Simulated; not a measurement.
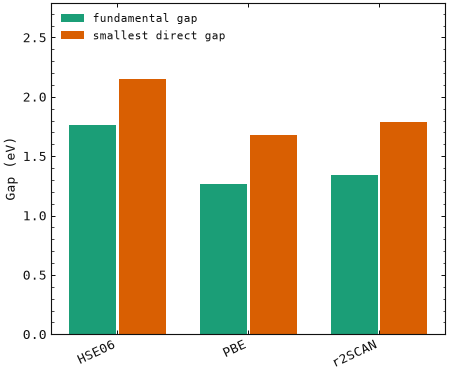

Gaps of MoS₂, space group Pm, 3 atoms in the cell, shear (xy) strain +1.9%, at several levels of theory on one cell (plane waves and PAW; edges over the mesh and the special points).

**How does the gap depend on the level, and does its kind change?**

In rising order: PBE 1.27 eV, r2SCAN 1.35 eV and HSE06 1.76 eV. It is indirect at every level.

Timing: 3 timed runs behind this (inputs of 3 atoms) took 3.5 to 30 s of wall time each, on 4 threads of Intel Xeon 6975P-C (Granite Rapids). The hosts were shared, and the program was a development build.
